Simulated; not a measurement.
# G0W0 on several functionals: FeSi2 (Cmce)

How much of the starting functional survives in the G0W0 gap of FeSi2 (Cmce)?

Program: an electronic-structure code. Level of theory: G0W0 on several functionals, plane waves, PAW. Results are calculated unless marked as measured.

In doubt: one-shot GW on d or f shells is unsure, so the values of those runs are not to be relied on; masses and optical values from hybrid runs of this build are listed as unsure (step 4), which bears on the screening that GW takes from such a start.

## Step 1: The structure

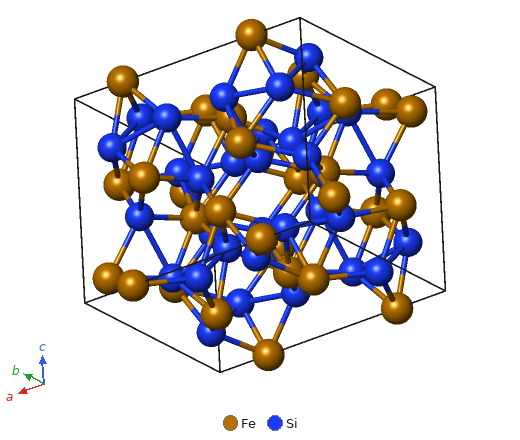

The starting structure, seen from a free direction (iron orange, silicon blue). This picture shows the conventional cell, with its axes. Some periodic images of atoms are drawn too.

The cell and positions come from the Crystallography Open Database and are kept as given unless a step says otherwise. The default PAW set here is soft_2. Its files were made with PBE.

## Step 2: G0W0 on LDA

Now the one-shot GW correction: screening in the RPA, then the self-energy of the levels asked for.

This step: G0W0 on LDA, plane waves, PAW.

Input file input.yaml:

```yaml
crystal:
  lattice:
    - [4.9315, -3.8955, 0.0]
    - [4.9315, 3.8955, 0.0]
    - [0.0, 0.0, 7.833]
  atoms:
    - { symbol: Fe, position: [0.1914, 0.8086, 0.1851] }
    - { symbol: Fe, position: [0.3086, 0.6914, 0.6851] }
    - { symbol: Fe, position: [0.8086, 0.1914, 0.8149] }
    - { symbol: Fe, position: [0.6914, 0.3086, 0.3149] }
    - { symbol: Fe, position: [0.2146, 0.2146, 0.0] }
    - { symbol: Fe, position: [0.2854, 0.2854, 0.5] }
    - { symbol: Fe, position: [0.7854, 0.7854, 0.0] }
    - { symbol: Fe, position: [0.7146, 0.7146, 0.5] }
    - { symbol: Si, position: [0.3277, 0.4177, 0.2261] }
    - { symbol: Si, position: [0.1723, 0.0823, 0.7261] }
    - { symbol: Si, position: [0.4177, 0.3277, 0.7739] }
    - { symbol: Si, position: [0.0823, 0.1723, 0.2739] }
    - { symbol: Si, position: [0.6723, 0.5823, 0.7739] }
    - { symbol: Si, position: [0.8277, 0.9177, 0.2739] }
    - { symbol: Si, position: [0.5823, 0.6723, 0.2261] }
    - { symbol: Si, position: [0.9177, 0.8277, 0.7261] }
    - { symbol: Si, position: [0.8536, 0.4028, 0.0512] }
    - { symbol: Si, position: [0.6464, 0.0972, 0.5512] }
    - { symbol: Si, position: [0.4028, 0.8536, 0.9488] }
    - { symbol: Si, position: [0.0972, 0.6464, 0.4488] }
    - { symbol: Si, position: [0.1464, 0.5972, 0.9488] }
    - { symbol: Si, position: [0.3536, 0.9028, 0.4488] }
    - { symbol: Si, position: [0.5972, 0.1464, 0.0512] }
    - { symbol: Si, position: [0.9028, 0.3536, 0.5512] }
kpoints:
  mp_grid: { grid: [2, 2, 2] }
hamiltonian:
  xc: lda
scf:
  occupations: { method: fixed }
gw:
  n_empty_bands: 417
  ecut_chi: 72
  qp_bands: [v4, c4]
  qp_kpoints: band_edges
  screening: { model: contour_deformation }
```

Command:

```
dft run input.yaml --threads 24 --pin off --max-ram 82944MiB --backend cuda --events-out ev --progress --plain --runs-dir out --devices 1 --max-vram 78GiB
```

Numbers of over 12 decimals in the logs are rounded to 6 here.

What it wrote:

```text
GPUs: using 1 of 1 available (devices: 1).
Engine: dft, aarch64-unknown-linux-gnu
Pseudopotentials: kind: paw
Pseudopotential: Fe, paw, valence charge 16, recommended cutoff 420 eV (normal), Fe.paw
Pseudopotential: Si, paw, valence charge 4, recommended cutoff 420 eV (normal), Si.paw
Functional definition: SPW92
  exchange = slater_x
  correlation = pw_c
[...]
Crystal: 24 atoms, lattice volume = 300.954 Å³
Basis set: ecut = 420 eV, 5883 PW (Γ)
Bands: 120, of which v1, the nominal top of the filled ones, is band 96 counted from 1 (95 counted from 0)
Symmetry: 8 space group operations
Space group: Cmce (ITA 64), of the structure as read, at distance tolerance 6.7e-5 Å
k-points: 6 of 8
Non-local potential: Fe, projectors of the file, l = 0: 3, l = 1: 2, l = 2: 3, l = 3: 1
Non-local potential: Si, projectors of the file, l = 0: 2, l = 1: 2, l = 2: 2
PAW form: soft (Blöchl's): semilocal exchange-correlation on the pseudo side does not see the compensation charge
PAW frozen core: Fe, regenerated for the run's functional, and the local potential with it (the file was generated under x = pbe(κ = 0.804, μ = 0.219515), c = pbe(β = 0.066725))
PAW frozen core: Si, regenerated for the run's functional, and the local potential with it (the file was generated under x = pbe(κ = 0.804, μ = 0.219515), c = pbe(β = 0.066725))
PAW one-centre angular grid: Fe, 590 points (default); XC on 64 Gauss nodes
PAW one-centre angular grid: Si, 110 points (default); XC on 64 Gauss nodes
Initial density: superposition of atomic densities (neutral atoms: chi_scale 0, normalization atom), corrected by the library's trained network
Initial wavefunctions: pseudopotential atomic-orbital guess
[...]
Functional: x = slater, c = lda
SCF iter   1: F=—  HF=-45112.096979 eV  |F-HF|=—  |Δ(HF+E_count)|=         —  Δρ=1.75e-2  dr2=6.13e-1  ethr=1.77e-3  ⟨swp⟩=4.8  Hψ=2496  notcnv=0  defer=124
preconditioner: auto → Resta (q_TF=auto, 2.531 Å⁻¹)  ε∞=14.6  [insulator: Δε(μ)=0.749 eV  Ē_g=6.563 eV  n_scr=74 (ndim 8)  ℏωp=24.2 eV  f_vac=0.000  ε∞_Penn≈14.6]
SCF iter   2: F=—  HF=-45112.194818 eV  |F-HF|=—  |Δ(HF+E_count)|=   9.78e-2  Δρ=2.50e-2  dr2=1.80e0  ethr=3.19e-4  ⟨swp⟩=2.8  Hψ=1483  notcnv=0  defer=123  recentre
SCF iter   3: F=—  HF=-45112.031273 eV  |F-HF|=—  |Δ(HF+E_count)|=   1.64e-1  Δρ=8.19e-3  dr2=1.39e-1  ethr=3.19e-4  ⟨swp⟩=2.7  Hψ=958  notcnv=0  defer=110
SCF iter   4: F=—  HF=-45112.030539 eV  |F-HF|=—  |Δ(HF+E_count)|=   7.34e-4  Δρ=1.01e-2  dr2=3.23e-1  ethr=7.22e-5  ⟨swp⟩=2.5  Hψ=974  notcnv=0  defer=128  recentre
SCF iter   5: F=—  HF=-45112.017292 eV  |F-HF|=—  |Δ(HF+E_count)|=   1.32e-2  Δρ=3.22e-3  dr2=1.82e-2  ethr=7.22e-5  ⟨swp⟩=2.0  Hψ=833  notcnv=0  defer=130
SCF iter   6: F=—  HF=-45112.010170 eV  |F-HF|=—  |Δ(HF+E_count)|=   7.12e-3  Δρ=3.37e-4  dr2=2.47e-4  ethr=9.48e-6  ⟨swp⟩=2.0  Hψ=1119  notcnv=0  defer=132
[...]
SCF iter   8: F=—  HF=-45112.010110 eV  |F-HF|=—  |Δ(HF+E_count)|=   1.18e-5  Δρ=4.53e-5  dr2=6.20e-6  ethr=3.49e-8  ⟨swp⟩=2.7  Hψ=999  notcnv=0  defer=105
SCF iter   9: F=—  HF=-45112.010110 eV  |F-HF|=—  |Δ(HF+E_count)|=   2.45e-7  Δρ=2.47e-5  dr2=1.66e-6  ethr=3.23e-9  ⟨swp⟩=2.0  Hψ=866  notcnv=0  defer=105
SCF iter  10: F=-45112.010110 eV  HF=-45112.010110 eV  |F-HF|=5.51e-8  |Δ(HF+E_count)|=   1.34e-7  Δρ=5.10e-6  dr2=7.58e-8  ethr=5.21e-11  ⟨swp⟩=12.2  Hψ=3494  notcnv=0
SCF 1 converged in 10 iterations: F = -45112.010110 eV  dr2 = 7.58e-8
  greatest PAW one-centre occupation: 1.001 electrons in one spin orbital (limit 2), on the Fe atom at site 6 (counted from 0), in its partial waves of l = 1
[...]
NSCF: frozen V_eff on 6 k-points
the band table was solved once the SCF had ended and its energy, with any forces and stress, was formed, with the checks that follow a solve (2859 applications of the Hamiltonian). They found nothing against the state; the energy, forces and stress were not computed again (output.eigenvalues in the input reference)
[...]
NSCF: frozen V_eff on 6 k-points
G₀W₀ screening: q 1/6
[... further progress lines ...]
[...]
NSCF: frozen V_eff on 1 k-points
[...]
NSCF: frozen V_eff on 1 k-points
SCF converged after 10 iterations
Free energy (F): -45112.010110 eV
[...]
--- G₀W₀: contour deformation, 7 samples at zero and on the imaginary axis and 1 off it, 8 q-points, 417 empty bands' worth ---
  eigenvalues of the whole cell's RPA ε∞ on this k-mesh (on a slab, of 1 + 4πα/V) = 25.8914, 26.2366, 27.1241; static W/v taken at q = 0 is 0.037848
  bands read: the sum over 513 bands ends inside a degenerate multiplet in 4 slots, whose members it reads at an even weight; the widest, k=1: bands 513 to 514 (counted from 1) at 1/2 each
  gw.qp_kpoints: band_edges: 6 of 6 stored k-points solved, in 1 pass; an edge of the gap read off the rows below is read off those points alone
    ik  band        ε_KS         Σx   Σc(E_QP)       V_xc       Z   E_QP_lin       E_QP  E_QP is
     0    93     12.5578   -33.1155     5.3908   -28.7419  0.6516    13.5451    13.5749  root
     0    94     12.7658   -30.2337     4.1082   -27.0873  0.6756    13.7081    13.7277  root
     0    95     12.8113   -32.0906     5.0075   -28.0518  0.6661    13.7574    13.7802  root
     0    96     12.8950   -24.2420     2.2322   -22.7641  0.7153    13.6413    13.6493  root
     0    97     13.8505   -23.2294    -3.1098   -27.5573  0.6921    15.1184    15.0686  root
     0    98     13.9312   -26.0037    -3.1095   -30.4397  0.6755    15.3271    15.2577  root
     0    99     14.0926   -22.7446    -2.9728   -26.8371  0.6932    15.2561    15.2124  root
     0   100     14.1422   -17.0903    -3.4095   -21.3751  0.7222    15.0418    15.0175  root
     1    93     12.7479   -30.4953     4.0329   -27.4540  0.6731    13.7191    13.7394  root
     1    94     12.7479   -30.4953     4.0329   -27.4540  0.6731    13.7191    13.7394  root
     1    95     12.9539   -29.3657     3.6921   -26.6132  0.6863    13.8774    13.8936  root
     1    96     12.9539   -29.3657     3.6921   -26.6132  0.6863    13.8774    13.8936  root
     1    97     13.8484   -23.9881    -2.8275   -28.0337  0.6890    15.1148    15.0665  root
     1    98     13.8484   -23.9881    -2.8275   -28.0337  0.6890    15.1148    15.0665  root
     1    99     14.3499   -21.7038    -2.9675   -25.7345  0.7013    15.4527    15.4131  root
     1   100     14.3499   -21.7038    -2.9675   -25.7345  0.7013    15.4527    15.4131  root
     2    93     12.6790   -26.8743     3.2083   -24.5094  0.6940    13.5086    13.5224  root
     2    94     12.6790   -26.8743     3.2083   -24.5094  0.6940    13.5086    13.5224  root
     2    95     12.8162   -29.3346     4.0506   -26.1829  0.6806    13.6980    13.7152  root
     2    96     12.8162   -29.3346     4.0506   -26.1829  0.6806    13.6980    13.7152  root
     2    97     13.9780   -23.7912    -3.0604   -28.0774  0.6887    15.2571    15.2037  root
     2    98     13.9780   -23.7912    -3.0604   -28.0774  0.6887    15.2571    15.2037  root
     2    99     14.0741   -22.9531    -2.7693   -26.8475  0.6950    15.2421    15.1992  root
     2   100     14.0741   -22.9531    -2.7693   -26.8475  0.6950    15.2421    15.1992  root
[...]
5    93     12.5755   -29.4831     4.0701   -26.3405  0.6726    13.4824    13.5029  root
     5    94     12.5755   -29.4831     4.0701   -26.3405  0.6726    13.4824    13.5029  root
     5    95     12.8302   -33.2445     5.2002   -29.0663  0.6591    13.8269    13.8523  root
     5    96     12.8302   -33.2445     5.2002   -29.0663  0.6591    13.8269    13.8523  root
     5    97     13.9617   -23.7824    -3.1138   -28.1187  0.6870    15.2381    15.1842  root
     5    98     13.9617   -23.7824    -3.1138   -28.1187  0.6870    15.2381    15.1842  root
     5    99     14.1779   -22.9644    -2.7639   -26.8515  0.6971    15.3434    15.3011  root
     5   100     14.1779   -22.9644    -2.7639   -26.8515  0.6971    15.3434    15.3011  root
```

It took 5.9 s on 1 × NVIDIA GB200 (shared by 2 runs) with 24 threads of Arm Neoverse V2, shared host; peak memory 1.7 GiB.

Reading the cycles: dr2 is the Hartree energy of the density residual (eV), the measure of convergence; HF is the Harris–Foulkes estimate of the energy, which meets the free energy F at convergence.

Numbers from this step:

```
bands summed                                 : 513
RPA ε∞ on this mesh (eigenvalues)            : 25.89, 26.24, 27.12
plane waves in the screening matrix          : 417
q-points in the mesh                         : 8
G0W0 gap on the mesh                         : 1.124 eV
k of the valence top                         : 0, 0, -0.5
k of the conduction bottom                   : 0, 0, 0
starting gap on the mesh                     : 0.6791 eV
Z at the valence top                         : 0.6863
Z at the conduction bottom                   : 0.7222
least direct G0W0 gap on the computed points : 1.173 eV
```

The gap on the mesh goes from 0.68 eV to 1.12 eV, a correction of +0.44 eV, though a band edge has moved to another state.

## Step 3: G0W0 on r2SCAN

One-shot GW remembers its start. Another functional's orbitals and levels show by how much.

This step: G0W0 on r2SCAN, plane waves, PAW.

input.yaml, as its differences from that of step 2:

```diff
@@ -33,3 +33,3 @@
 hamiltonian:
-  xc: lda
+  xc: r2scan
 scf:
```

What it wrote:

```text
GPUs: using 1 of 1 available (devices: 1).
[...]
Crystal: 24 atoms, lattice volume = 300.954 Å³
Basis set: ecut = 500 eV, 7647 PW (Γ), exchange–correlation on 192×192×240 points (64 copies of the dense FFT grid, shifted against one another)
Bands: 120, of which v1, the nominal top of the filled ones, is band 96 counted from 1 (95 counted from 0)
[... 1 set-up line as in the run before ...]
[...]
k-points: 6 of 8
[...]
SCF iter   1: F=—  HF=-46118.077909 eV  |F-HF|=—  |Δ(HF+E_count)|=         —  Δρ=1.19e-2  dr2=1.96e-1  dr2_τ=7.04e-1  ethr=1.77e-3  ⟨swp⟩=4.5  Hψ=2566  notcnv=0  defer=116
[...]
SCF iter   6: F=—  HF=-46118.832433 eV  |F-HF|=—  |Δ(HF+E_count)|=   9.59e-4  Δρ=6.83e-4  dr2=1.10e-3  dr2_τ=7.87e-5  ethr=9.82e-6  ⟨swp⟩=2.3  Hψ=1059  notcnv=0  defer=132
[...]
SCF iter   9: F=—  HF=-46118.832644 eV  |F-HF|=—  |Δ(HF+E_count)|=   2.27e-6  Δρ=4.77e-5  dr2=5.45e-6  dr2_τ=4.02e-8  ethr=3.10e-8  ⟨swp⟩=2.0  Hψ=834  notcnv=0  defer=105
[...]
SCF iter  11: F=-46118.832644 eV  HF=-46118.832644 eV  |F-HF|=2.77e-9  |Δ(HF+E_count)|=   4.65e-8  Δρ=1.90e-6  dr2=1.36e-8  dr2_τ=4.65e-10  ethr=5.21e-11  ⟨swp⟩=13.2  Hψ=3437  notcnv=0
SCF 1 converged in 11 iterations: F = -46118.832644 eV  dr2 = 1.36e-8
[...]
NSCF: frozen V_eff on 6 k-points
[...]
SCF converged after 11 iterations
[...]
0    93     12.6306   -29.7042     3.9184   -26.6987  0.6851    13.5276    13.5435  root
     0    94     12.8430   -32.4273     5.2710   -28.1165  0.6767    13.7830    13.8031  root
     0    95     12.8806   -30.7777     4.4024   -27.2954  0.6856    13.7846    13.8007  root
     0    96     13.0286   -24.0787     2.1746   -22.5941  0.7267    13.7129    13.7186  root
     0    97     14.2704   -23.1140    -3.3701   -27.5509  0.6996    15.3658    15.3373  root
     0    98     14.3514   -25.6066    -3.3197   -30.0976  0.6850    15.5582    15.5227  root
     0    99     14.4260   -22.7584    -2.9828   -26.7300  0.7028    15.4428    15.4147  root
     0   100     14.4865   -17.4080    -3.4527   -21.6165  0.7300    15.2554    15.2423  root
[...]
5    97     14.3639   -23.4565    -3.3100   -27.8330  0.6962    15.4592    15.4304  root
     5    98     14.3639   -23.4565    -3.3100   -27.8330  0.6962    15.4592    15.4304  root
     5    99     14.5163   -22.9902    -2.8196   -26.8031  0.7063    15.5379    15.5095  root
     5   100     14.5163   -22.9902    -2.8196   -26.8031  0.7063    15.5379    15.5095  root
```

The job ended after 5.8 s (1 × NVIDIA GB200 (shared by 2 runs) with 24 threads; peak memory 2.7 GiB).

This step gave:

| Property | Result |
| --- | --- |
| bands summed | 513 |
| RPA ε∞ on this mesh (eigenvalues) | 21.18, 21.87, 21.97 |
| plane waves in the screening matrix | 417 |
| q-points in the mesh | 8 |
| G0W0 gap on the mesh | 1.302 eV |
| k of the valence top | -0.5, -0.5, 0 |
| k of the conduction bottom | 0, 0, 0 |
| starting gap on the mesh | 0.9668 eV |
| Z at the valence top | 0.6650 |
| Z at the conduction bottom | 0.7300 |
| least direct G0W0 gap on the computed points | 1.398 eV |

Against the run with 2×2×2 mesh, 417 empty bands, screening to 72 eV on LDA, the gap moves by +0.18 eV, while the start moved by +0.29 eV.

## Step 4: G0W0 on HSE06

This step: G0W0 on HSE06, plane waves, PAW.

input.yaml, as its differences from that of step 3:

```diff
@@ -33,3 +33,3 @@
 hamiltonian:
-  xc: r2scan
+  xc: hse06
 scf:
```

What it wrote:

```text
GPUs: using 1 of 1 available (devices: 1).
[...]
davidson cushion auto → on  (no smearing: the cushion is to keep the highest requested band from converging to the state above it; pin scf.eigensolver.cushion to override)
[...]
Crystal: 24 atoms, lattice volume = 300.954 Å³
Basis set: ecut = 420 eV, 5883 PW (Γ)
Bands: 120, of which v1, the nominal top of the filled ones, is band 96 counted from 1 (95 counted from 0)
[... 1 set-up line as in the run before ...]
[...]
k-points: 6 of 8
[...]
0    98     14.7088   -21.9016    -3.8270   -26.5574  0.7259    15.5471    15.5375  root
     0    99     14.7313   -24.4519    -3.6058   -29.0162  0.7142    15.7036    15.6897  root
     0   100     14.8157   -16.8931    -3.6806   -21.1386  0.7527    15.3845    15.3806  root
[...]
5    97     14.7195   -22.0852    -2.9833   -25.9384  0.7348    15.5985    15.5894  root
     5    98     14.7195   -22.0852    -2.9833   -25.9384  0.7348    15.5985    15.5894  root
     5    99     14.7364   -21.5677    -3.5128   -25.8946  0.7292    15.5594    15.5504  root
     5   100     14.7364   -21.5677    -3.5128   -25.8946  0.7292    15.5594    15.5504  root
```

The job ended after 25 s (1 × NVIDIA GB200 (shared by 2 runs) with 24 threads; peak memory 2.6 GiB).

This step gave:

* bands summed: 513
* RPA ε∞ on this mesh (eigenvalues): 15.30, 15.83, 16.17
* plane waves in the screening matrix: 417
* G0W0 gap on the mesh: 1.819 eV
* k of the valence top: 0, 0, -0.5
* k of the conduction bottom: 0, 0, 0
* starting gap on the mesh: 1.620 eV
* least direct G0W0 gap on the computed points: 1.846 eV

Against the run with 2×2×2 mesh, 417 empty bands, screening to 72 eV on r2SCAN, the gap moves by +0.52 eV, while the start moved by +0.65 eV.

## Step 5: Side by side

All on the 2×2×2 mesh with 417 empty bands and screening to 72 eV. Times are wall times on 1 × NVIDIA GB200 (shared by 2 runs) with 24 threads of Arm Neoverse V2, shared host, good to a factor of about two.

```
 start  starting gap (eV)  shift (eV)  G0W0 gap (eV)  RPA ε∞ (harmonic mean)  Z (valence, conduction)   time
   LDA               0.68       +0.44           1.12                   26.41               0.69, 0.72  5.9 s
r2SCAN               0.97       +0.34           1.30                   21.66               0.66, 0.73  5.8 s
 HSE06               1.62       +0.20           1.82                   15.76               0.75, 0.75   25 s
```

How the two edges are built up, in eV (the quasiparticle level is the starting level plus Σx plus Σc less Vxc):

```
   run               edge  start      Σx     Σc     Vxc     Z     QP
   LDA        valence top  12.95  -29.37   3.69  -26.61  0.69  13.89
   LDA  conduction bottom  14.14  -17.09  -3.41  -21.38  0.72  15.02
r2SCAN        valence top  12.89  -34.61   5.57  -30.09  0.67  13.94
r2SCAN  conduction bottom  14.49  -17.41  -3.45  -21.62  0.73  15.24
 HSE06        valence top  12.59  -24.85   2.43  -23.39  0.75  13.56
 HSE06  conduction bottom  14.82  -16.89  -3.68  -21.14  0.75  15.38
```

For a hybrid start, Vxc holds its share of exact exchange. Where G0W0 reorders the edges (LDA, r2SCAN and HSE06), the two states listed lie further apart at the start than the starting gap.

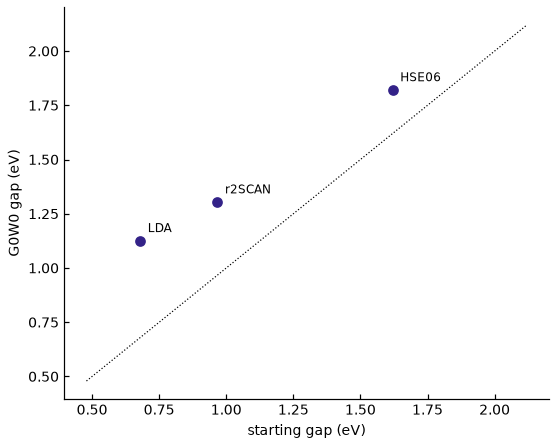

G0W0 gap against starting gap; on the dotted line the correction would vanish.

## Step 6: What came out

```yaml
g0w0_lda: 1.12 eV (start 0.68 eV)
g0w0_r2scan: 1.30 eV (start 0.97 eV)
g0w0_hse06: 1.82 eV (start 1.62 eV)
known_limits: not at the basis limit; mesh may overstate the screening; no spin polarisation; d states lean on the start; coarse k mesh
```

**Reading.** The starting gaps span 0.94 eV and the G0W0 gaps 0.70 eV. Between LDA and HSE06, 0.70 eV of the 0.94 eV survives, 74 %. HSE06 screens less than LDA (ε∞ 15.76 against 26.41). Of the 0.70 eV by which its G0W0 gap is higher, the correlation part gives +0.99 eV, and exchange with the one-particle terms, which follow the orbitals, −0.30 eV. The smallest correction, +0.20 eV, is on HSE06, the start nearest to reproducing itself. Bands and cutoff are finite, so the gap is not at the basis limit. The miss can reach some tenths of an eV and take either sign; the mesh is an error of its own. The 2×2×2 mesh is coarse for this cell (its supercell is 13 Å along the shortest edge). The RPA ε∞ on it, from the LDA start, is 25.89, 26.24 and 27.12; such meshes misread the long-range screening, most where the gap is narrow. For the LDA start: The RPA ε∞ on this mesh reaches over 25; with a narrow direct gap a coarse mesh can overstate it, and the correction is then too small. The runs have no spin polarisation. For a closed low-spin shell that is the natural state; where a d or f shell is open it is a constraint, and the gap is then not the crystal's own. With d states at the gap, one-shot GW leans hard on its start.

[Paths, hosts, dates, memory and timing lines, banners, echoed tables and standing remarks are left out of the program output.]

[Logs are printed without paths, hosts, clocks, repeated set-up lines and the standing remarks that a program may print on its own settings, such as how far it seeks lower states.]

[Runs of the session that timed out or met a known fault of the program may be left out.]

[Cells called generated may have been cut or substituted from an entry of the Crystallography Open Database or the Materials Project.]

[Hosts, paths, dates, database ids (printed as entryN), source tags and the programs' standing remarks are cut or masked in the printed files.]
